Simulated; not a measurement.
# Atoms in Y₂V₂O₇

Y₂V₂O₇, cubic, space group Fd3̄m (No. 227); a = 9.946 Å. This is the relaxed structure, by PBEsol.

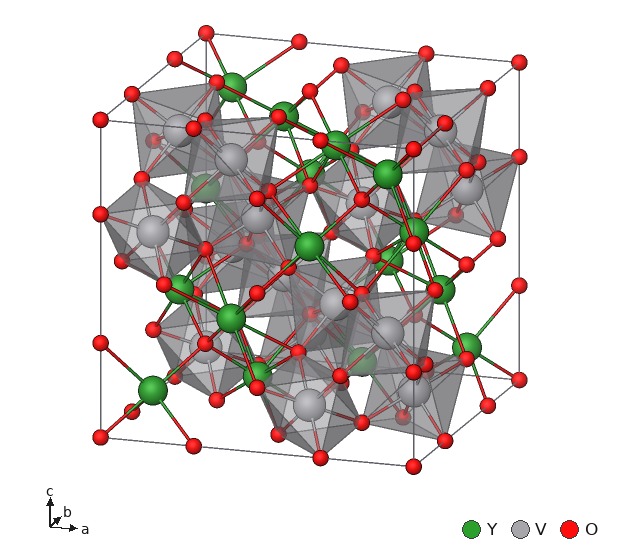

The V atoms sit inside the shaded polyhedra. The frame is the conventional cell.

Around each Y lie eight O, two at 2.15 Å and six at 2.46 Å. Around each V lie six O, at the corners of a distorted octahedron, 1.92 Å away. The VO₆ octahedra share corners with one another. The bonds link all atoms into one three-dimensional net.

The conventional cell holds 8 formula units in 983.8 Å³, which makes a density of 5.29 g/cm³. The run says nothing on whether this crystal structure is the stable one.

Cost of the run (cell relaxation, PBEsol, spin-polarised, Y2V2O7, 22 atoms, k-mesh 7×7×7, cutoff 420 eV): 3.1 min of wall time on 4 threads of Arm Neoverse V1, shared host.
